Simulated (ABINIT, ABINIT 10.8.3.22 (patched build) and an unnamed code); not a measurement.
# Do two plane-wave codes agree on SiC (F-43m)?

Wanted: a cross-check of GW on SiC (F-43m) between programs and kinds of potentials.

Method: PBE and many-body steps on it, plane waves, in ABINIT 10.8.3.22 (patched build) and the unnamed code.

### Step 1. The structure

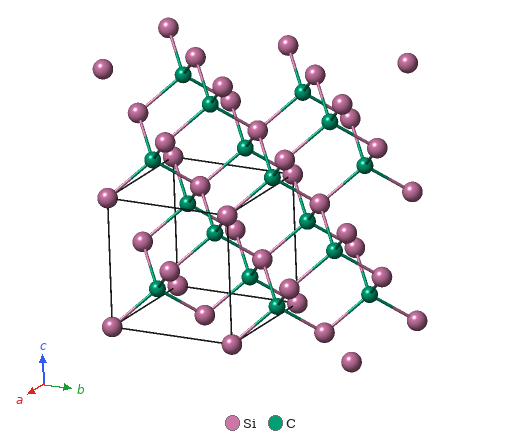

The cell as given, slightly off an axis (silicon pink, carbon teal). 1×2×2 cells are drawn. This picture shows the conventional cell, with its axes. Bonds to atoms that aren't drawn are left out. Some periodic images of atoms are drawn too.

The cell and positions come from the Crystallography Open Database and are kept as given unless a step says otherwise.

### Step 2. Empty states on the mesh, 6×6×6 mesh, 71 bands

This step: ABINIT 10.8.3.22 (patched build); DFT, PBE, plane waves, norm-conserving pseudopotentials.

The sums over transitions need many empty states on a uniform mesh; this step solves for them.

The input, run.abi:

```
acell 3*1.0 Angstrom
rprim 
  -0.000000000000 2.179000000000 2.179000000000
  2.179000000000 -0.000000000000 2.179000000000
  2.179000000000 2.179000000000 -0.000000000000
ntypat 2
znucl 14 6
natom 2
typat 1 2
xred 
  0.000000000000 0.000000000000 0.000000000000
  0.250000000000 0.250000000000 0.250000000000
pp_dirpath "pseudos"
pseudos "Si.upf, C.upf"
ecut 37
ngkpt 6 6 6
nshiftk 1
shiftk 0 0 0
kptopt 1
chksymbreak 0
iscf -2
irdden 1
istwfk *1
nband 71
nbdbuf 6
tolwfr 1e-09
nstep 60
prtvol 0
indata_prefix "in"
outdata_prefix "out"
tmpdata_prefix "tmp"
```

On the command line:

```console
> abinit run.abi > log
```

Numbers of over 12 decimals in the logs are rounded to 6 here.

The log of the run:

```text
.Version 10.8.3.22 of ABINIT. v10.8.2 released Aug 2026.

 Symmetries : space group F-4 3 m (#216); Bravais cF (face-center cubic)
[... echo of the input left out ...]
== DATASET  1 ==================================================================
-   mpi_nproc: 1, omp_nthreads: -1 (-1 if OMP is not activated)

--- !DatasetInfo
iteration_state: {dtset: 1, }
dimensions: {natom: 2, nkpt: 16, mband: 71, nsppol: 1, nspinor: 1, nspden: 1, mpw: 1524, }
cutoff_energies: {ecut:  37.0, pawecutdg:  -1.0, }
[...]
2.94747    2.94747    3.14715    3.14715    3.14715    3.21951    3.28276    3.28276
   3.28276    3.33728    3.84607    4.08315    4.08315    4.08315    4.09190    4.09190
   4.34115    4.34115    4.34115    4.48353    4.62462    4.62641    4.69445
 prteigrs : prtvol=0 or 1, do not print more k-points.

== END DATASET(S) ==============================================================
================================================================================

 -outvars: echo values of variables after computation  --------
            nband          71
             nkpt          16
          spgroup         216
 [... the other variables as echoed above ...]

 Calculation completed.
```

Elapsed: 24 s, on 1 MPI rank of Arm Neoverse V2, shared host; peak memory 0.08 GiB.

This step gave:

```yaml
gap: 1.361 eV
k_of_the_valence_top: 0, 0, 0
k_of_the_conduction_bottom: 0.5, 0.5, 0
least_direct_gap: 4.553 eV
k_points_computed: 16
lowest_point_of_the_top_converged_band_above_the_valence_top: 102.0770 eV
```

On this mesh the gap is 1.361 eV.

The density comes from a self-consistent run that is not shown.

### Step 3. Screening, 6×6×6 mesh, 29 bands, screening to 141.5 eV

The RPA dielectric matrix is built and inverted for each q.

This step: RPA screening on PBE, plane waves, norm-conserving pseudopotentials.

run.abi, as its differences from that of step 2:

```diff
@@ -20,10 +20,11 @@
 chksymbreak 0
-iscf -2
-irdden 1
 istwfk *1
-nband 71
-nbdbuf 6
-tolwfr 1e-09
-nstep 60
-prtvol 0
+occopt 1
+irdwfk 1
+optdriver 3
+nband 29
+ecuteps 5.2
+inclvkb 2
+awtr 1
+symchi 1
 indata_prefix "in"
```

On the command line:

```console
> abinit run.abi > log
```

The log of the run:

```text
.Version 10.8.3.22 of ABINIT. v10.8.2 released Aug 2026.

 Symmetries : space group F-4 3 m (#216); Bravais cF (face-center cubic)
[... echo of the input left out ...]
== DATASET  1 ==================================================================
-   mpi_nproc: 1, omp_nthreads: -1 (-1 if OMP is not activated)

--- !DatasetInfo
iteration_state: {dtset: 1, }
dimensions: {natom: 2, nkpt: 16, mband: 29, nsppol: 1, nspinor: 1, nspden: 1, mpw: 1524, }
cutoff_energies: {ecut:  37.0, pawecutdg:  -1.0, }
electrons: {nelect:   8.00000000E+00, charge:   0.00000000E+00, occopt:   1.00000000E+00, tsmear:   1.00000000E-02, }

 SCREENING: Calculation of the susceptibility and dielectric matrices

 Based on a program developped by R.W. Godby, V. Olevano, G. Onida, and L. Reining.
 Incorporated in ABINIT by V. Olevano, G.-M. Rignanese, and M. Torrent.
.Using double precision arithmetic ; gwpc =  8

[... cell and pseudopotentials left out ...]
--------------------------------------------------------------------------------

 ==== K-mesh for the wavefunctions ====
 Number of points in the irreducible wedge :    16
[... list of points left out ...]
 Together with 24 symmetry operations and time-reversal symmetry
 yields   216 points in the full Brillouin Zone.

 ==== Q-mesh for the screening function ====
 Number of points in the irreducible wedge :    16
[... list of points left out ...]
 Together with 24 symmetry operations and time-reversal symmetry
 yields   216 points in the full Brillouin Zone.

 setmesh: FFT mesh size selected  =    24x   24x   24
          total number of points  =        13824

 vcoul_init : cutoff-mode = AUXILIARY_FUNCTION
 q-points for optical limit:   1
     1)      0.000010    0.000020    0.000030

- screening: taking advantage of time-reversal symmetry
- Maximum band index for partially occupied states nbvw = 4
- Remaining bands to be divided among processors   nbcw = 25
- Number of bands treated by each node ~25

 Number of electrons calculated from density =    8.0000; Expected =    8.0000
 average of density, n =  0.057292
 r_s =    1.6092
 omega_plasma =   23.0888 [eV]

 calculating chi0 at frequencies [eV] :
  1    0.000000E+00    0.000000E+00
  2    0.000000E+00    2.308880E+01

--------------------------------------------------------------------------------
  q-point number  1        q = ( 0.000000, 0.000000, 0.000000) [r.l.u.]
--------------------------------------------------------------------------------
[... chi0 elements left out ...]
 For q-point:  0.000010 0.000020 0.000030
  dielectric constant =   7.0859
  dielectric constant without local fields =   7.7401

  Average fulfillment of the sum rule on Im[epsilon] for q-point    1 :     60.59  [%]
[... wings left out ...]
  q-point number  2        q = ( 0.166667, 0.000000, 0.000000) [r.l.u.]
--------------------------------------------------------------------------------
[... chi0 elements left out ...]
  Average fulfillment of the sum rule on Im[epsilon] for q-point    2 :     86.33  [%]

 [... 14 further q-points ...]
```

Run time: 20 s. Hardware: 1 MPI rank; peak memory 0.18 GiB.

Numbers from this step:

```yaml
eps_infinity_with_local_fields_on_this_mesh_along_the_program_s_q_direction: 7.086
the_same_without_local_fields: 7.740
plasma_frequency: 23.09 eV
plane_waves_in_the_screening_matrix: 65
```

Local fields lower ε∞ by 8 %.

### Step 4. ABINIT, norm-conserving, Godby-Needs plasmon pole

The self-energy is evaluated for the states that the input lists, and the levels follow from it, in one-shot runs by the linearised quasiparticle equation.

This step: G0W0 on PBE, plane waves, norm-conserving pseudopotentials.

run.abi, as its differences from that of step 3:

```diff
@@ -23,8 +23,17 @@
 irdwfk 1
-optdriver 3
+optdriver 4
 nband 29
+gwcalctyp 0
+ecutsigx 37
+symsigma 1
+nkptgw 2
+kptgw 
+  0.0000000000 0.0000000000 0.0000000000
+  0.5000000000 0.5000000000 0.0000000000
+bdgw 
+  2 8
+  3 6
 ecuteps 5.2
-inclvkb 2
-awtr 1
-symchi 1
+irdscr 1
+ppmodel 1
 indata_prefix "in"
```

On the command line:

```console
> abinit run.abi > log
```

The log of the run:

```text
.Version 10.8.3.22 of ABINIT. v10.8.2 released Aug 2026.

 Symmetries : space group F-4 3 m (#216); Bravais cF (face-center cubic)
[... echo of the input left out ...]
== DATASET  1 ==================================================================
-   mpi_nproc: 1, omp_nthreads: -1 (-1 if OMP is not activated)

--- !DatasetInfo
iteration_state: {dtset: 1, }
dimensions: {natom: 2, nkpt: 16, mband: 29, nsppol: 1, nspinor: 1, nspden: 1, mpw: 1524, }
cutoff_energies: {ecut:  37.0, pawecutdg:  -1.0, }
electrons: {nelect:   8.00000000E+00, charge:   0.00000000E+00, occopt:   1.00000000E+00, tsmear:   1.00000000E-02, }

 SIGMA: Calculation of the GW corrections

 Based on a program developped by R.W. Godby, V. Olevano, G. Onida, and L. Reining.
 Incorporated in ABINIT by V. Olevano, G.-M. Rignanese, and M. Torrent.
.Using double precision arithmetic ; gwpc =  8

[... cell and pseudopotentials left out ...]
--------------------------------------------------------------------------------

 ==== K-mesh for the wavefunctions ====
 Number of points in the irreducible wedge :    16
[... list of points left out ...]
 Together with 24 symmetry operations and time-reversal symmetry
 yields   216 points in the full Brillouin Zone.

 ==== Q-mesh for screening function ====
 Number of points in the irreducible wedge :    16
[... list of points left out ...]
 Together with 24 symmetry operations and time-reversal symmetry
 yields   216 points in the full Brillouin Zone.

 vcoul_init : cutoff-mode = AUXILIARY_FUNCTION
 q-points for optical limit:   1
     1)      0.000010    0.000020    0.000030
 setmesh: FFT mesh size selected  =    32x   32x   32
          total number of points  =        32768

 Number of electrons calculated from density =    8.0000; Expected =    8.0000
 average of density, n =  0.057292
 r_s =    1.6092
 omega_plasma =   23.0888 [eV]

 === KS Band Gaps ===
  >>>> For spin  1
   Minimum direct gap =   4.5530 [eV], located at k-point      :   0.5000  0.5000  0.0000
   Fundamental gap    =   1.3613 [eV], Top of valence bands at :   0.0000  0.0000  0.0000
                                       Bottom of conduction at :   0.5000  0.5000  0.0000
 SIGMA fundamental parameters:
 PLASMON POLE MODEL  1
 number of plane-waves for SigmaX                 1459
 number of plane-waves for SigmaC and W             65
 number of plane-waves for wavefunctions          1459
 number of bands                                    29
 number of independent spin polarizations            1
 number of spinorial components                      1
 number of k-points in IBZ                          16
 number of q-points in IBZ                          16
 number of symmetry operations                      24
 number of k-points in BZ                          216
 number of q-points in BZ                          216
 number of frequencies for dSigma/dE                 9
 frequency step for dSigma/dE [eV]                0.25
 number of omega for Sigma on real axis              0
 max omega for Sigma on real axis  [eV]           0.00
 zcut for avoiding poles [eV]                     0.10

 EPSILON^-1 parameters (SCR file):
 dimension of the eps^-1 matrix on file             65
 dimension of the eps^-1 matrix used                65
 number of plane-waves for wavefunctions          1459
 number of bands                                    29
 number of q-points in IBZ                          16
 number of frequencies                               2
 number of real frequencies                          1
 number of imag frequencies                          1

 matrix elements of self-energy operator (all in [eV])

 Perturbative Calculation

--- !SelfEnergy_ee
iteration_state: {dtset: 1, }
kpoint     : [   0.000,    0.000,    0.000, ]
spin       : 1
KS_gap     :    6.223
QP_gap     :    7.114
Delta_QP_KS:    0.891
data: !SigmaeeData |
     Band     E0 <VxcDFT>   SigX SigC(E0)      Z dSigC/dE  Sig(E)    E-E0       E
        2   6.835 -14.930 -17.579   2.518   0.797  -0.255 -15.035  -0.105   6.730
        3   6.835 -14.930 -17.579   2.518   0.797  -0.255 -15.035  -0.105   6.730
        4   6.835 -14.930 -17.579   2.518   0.797  -0.255 -15.035  -0.105   6.730
        5  13.058 -13.213  -7.543  -4.680   0.794  -0.259 -12.427   0.786  13.844
        6  14.146 -11.327  -5.827  -4.659   0.806  -0.241 -10.649   0.678  14.824
        7  14.146 -11.327  -5.827  -4.659   0.806  -0.241 -10.649   0.678  14.824
        8  14.146 -11.327  -5.827  -4.659   0.806  -0.241 -10.649   0.678  14.824

--- !SelfEnergy_ee
iteration_state: {dtset: 1, }
kpoint     : [   0.500,    0.500,    0.000, ]
spin       : 1
KS_gap     :    4.553
QP_gap     :    5.500
Delta_QP_KS:    0.947
data: !SigmaeeData |
     Band     E0 <VxcDFT>   SigX SigC(E0)      Z dSigC/dE  Sig(E)    E-E0       E
        3   3.643 -13.567 -17.441   3.223   0.786  -0.272 -14.079  -0.511   3.132
        4   3.643 -13.567 -17.441   3.223   0.786  -0.272 -14.079  -0.511   3.132
        5   8.196 -10.505  -6.372  -3.603   0.822  -0.216 -10.069   0.436   8.632
        6  11.168 -10.770  -5.961  -4.031   0.825  -0.212 -10.129   0.641  11.810

== END DATASET(S) ==============================================================
================================================================================

 -outvars: echo values of variables after computation  --------
           etotal      0.0000000000E+00
            nband          29
             nkpt          16
          spgroup         216
 [... the other variables as echoed above ...]

 Calculation completed.
```

Wall time 3.6 s (1 MPI rank); peak memory 0.18 GiB.

This step gave:

| Quantity | Value |
| --- | --- |
| G0W0 gap on the points computed | 1.902 eV |
| starting gap on the mesh | 1.361 eV |
| k of the valence top | 0, 0, 0 |
| k of the conduction bottom | 0.5, 0.5, 0 |
| Z at the valence top | 0.797 |
| Z at the conduction bottom | 0.822 |
| least direct G0W0 gap on the computed points | 5.5 eV |

The gap on the mesh goes from 1.36 eV to 1.90 eV, a correction of +0.54 eV.

### Step 5. Screening, 6×6×6 mesh, 29 bands, screening to 141.5 eV

This step: RPA screening on PBE, plane waves, norm-conserving pseudopotentials.

run.abi, as its differences from that of step 4:

```diff
@@ -23,17 +23,14 @@
 irdwfk 1
-optdriver 4
+optdriver 3
 nband 29
-gwcalctyp 0
-ecutsigx 37
-symsigma 1
-nkptgw 2
-kptgw 
-  0.0000000000 0.0000000000 0.0000000000
-  0.5000000000 0.5000000000 0.0000000000
-bdgw 
-  2 8
-  3 6
 ecuteps 5.2
-irdscr 1
-ppmodel 1
+inclvkb 2
+awtr 1
+symchi 1
+gwcalctyp 2
+nfreqre 16
+freqremax 40 eV
+nfreqim 8
+spmeth 1
+nomegasf 120
 indata_prefix "in"
```

On the command line:

```console
> abinit run.abi > log
```

The log of the run:

```text
.Version 10.8.3.22 of ABINIT. v10.8.2 released Aug 2026.

 Symmetries : space group F-4 3 m (#216); Bravais cF (face-center cubic)
[... echo of the input left out ...]
== DATASET  1 ==================================================================
-   mpi_nproc: 1, omp_nthreads: -1 (-1 if OMP is not activated)

--- !DatasetInfo
iteration_state: {dtset: 1, }
dimensions: {natom: 2, nkpt: 16, mband: 29, nsppol: 1, nspinor: 1, nspden: 1, mpw: 1524, }
cutoff_energies: {ecut:  37.0, pawecutdg:  -1.0, }
electrons: {nelect:   8.00000000E+00, charge:   0.00000000E+00, occopt:   1.00000000E+00, tsmear:   1.00000000E-02, }

 SCREENING: Calculation of the susceptibility and dielectric matrices

 Based on a program developped by R.W. Godby, V. Olevano, G. Onida, and L. Reining.
 Incorporated in ABINIT by V. Olevano, G.-M. Rignanese, and M. Torrent.
.Using double precision arithmetic ; gwpc =  8

[... cell and pseudopotentials left out ...]
--------------------------------------------------------------------------------

 ==== K-mesh for the wavefunctions ====
 Number of points in the irreducible wedge :    16
[... list of points left out ...]
 Together with 24 symmetry operations and time-reversal symmetry
 yields   216 points in the full Brillouin Zone.

 ==== Q-mesh for the screening function ====
 Number of points in the irreducible wedge :    16
[... list of points left out ...]
 Together with 24 symmetry operations and time-reversal symmetry
 yields   216 points in the full Brillouin Zone.

 setmesh: FFT mesh size selected  =    24x   24x   24
          total number of points  =        13824

 vcoul_init : cutoff-mode = AUXILIARY_FUNCTION
 q-points for optical limit:   1
     1)      0.000010    0.000020    0.000030

- screening: taking advantage of time-reversal symmetry
- Maximum band index for partially occupied states nbvw = 4
- Remaining bands to be divided among processors   nbcw = 25
- Number of bands treated by each node ~25

 Number of electrons calculated from density =    8.0000; Expected =    8.0000
 average of density, n =  0.057292
 r_s =    1.6092
 omega_plasma =   23.0888 [eV]

 calculating chi0 at frequencies [eV] :
  1    0.000000E+00    0.000000E+00
  2    2.666667E+00    0.000000E+00
  3    5.333333E+00    0.000000E+00
[...]
23    0.000000E+00    5.880317E+01
 24    0.000000E+00    8.279550E+01

--------------------------------------------------------------------------------
  q-point number  1        q = ( 0.000000, 0.000000, 0.000000) [r.l.u.]
--------------------------------------------------------------------------------
[... chi0 elements left out ...]
  [... further frequencies ...]

 No. of calculated frequencies >  15, stop printing
 For q-point:  0.000010 0.000020 0.000030
  dielectric constant =   7.1020
  dielectric constant without local fields =   7.7586

  Average fulfillment of the sum rule on Im[epsilon] for q-point    1 :     60.59  [%]
[... wings left out ...]
  q-point number  2        q = ( 0.166667, 0.000000, 0.000000) [r.l.u.]
--------------------------------------------------------------------------------
[... chi0 elements left out ...]
  [... further frequencies ...]

 No. of calculated frequencies >  15, stop printing
  Average fulfillment of the sum rule on Im[epsilon] for q-point    2 :     86.33  [%]

 [... 14 further q-points ...]
```

Run time: 24 s. Hardware: 1 MPI rank; peak memory 0.19 GiB.

Numbers from this step:

| Property | Result |
| --- | --- |
| ε∞ with local fields, on this mesh, along the program's q direction | 7.102 |
| the same without local fields | 7.759 |
| plasma frequency | 23.09 eV |
| plane waves in the screening matrix | 65 |

(Part 1 of 2 ends here.)

[Paths, hosts, dates, memory and timing lines, banners, echoed tables and standing remarks are left out of the program output.]

[Logs are printed without paths, hosts, clocks, repeated set-up lines and the standing remarks that a program may print on its own settings, such as how far it seeks lower states.]

[Runs of the session that timed out or met a known fault of the program may be left out.]

[Hosts, paths, dates, database ids (printed as entryN), source tags and the programs' standing remarks are cut or masked in the printed files.]

[G0W0 gaps are taken among the corrected bands and points alone; a level outside them can change the order at an edge.]

[Where the unnamed code stands beside ABINIT at settings called matched, ABINIT's density can come from a denser mesh and the files from another edition; pairs whose starting gaps differed by over 0.03 eV were left out, so agreement reads better than it is.]
